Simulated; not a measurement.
# ε₂ of KI: PBEsol, PBE and r²SCAN compared

KI in the cubic space group Fm3̄m, with a = 7.066 Å. The same cell was run with PBEsol, PBE and r²SCAN on 8 × 8 × 8 k-points with the bands interpolated in between, for independent particles. The plot shows ε₂.

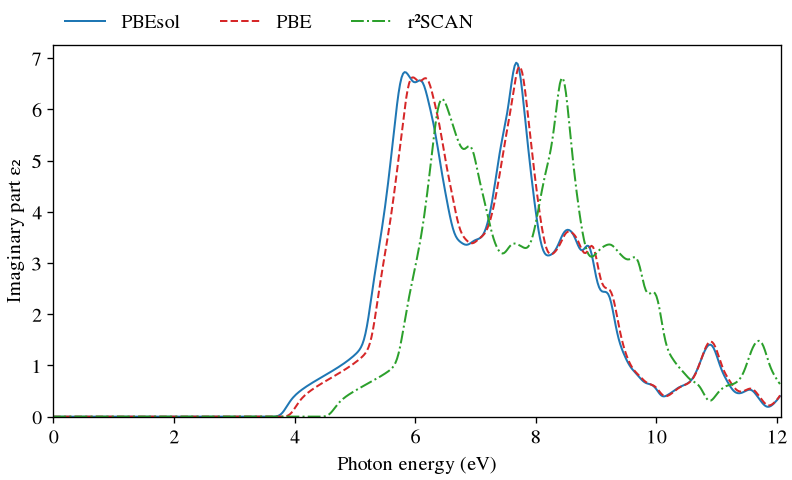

| functional | smallest vertical gap (eV) | ε∞ |
| --- | --- | --- |
| PBEsol | 3.82 | 3.30 |
| PBE | 3.97 | 3.24 |
| r²SCAN | 4.61 | 3.01 |

r²SCAN opens the widest vertical gap, 4.61 eV, 0.79 eV more than PBEsol, and has the lowest ε∞. Excitons are missing, so measured absorption is stronger near its onset. Local fields are left out. All of these functionals as a rule give too small a gap. Spin–orbit coupling, sizeable for I, isn't included.

Values given without a source come from calculations.

Measured cost of the runs behind these results (SCF, optical response and bands, KI, 2 atoms, k-mesh 6×6×6, dense mesh 8×8×8), all on 4 threads of Arm Neoverse N1, shared host:

| level | cutoff | wall time |
| --- | --- | --- |
| PBEsol | 420 eV | 17 s |
| r2SCAN | 500 eV | 33 s |
| PBE | 420 eV | 17 s |
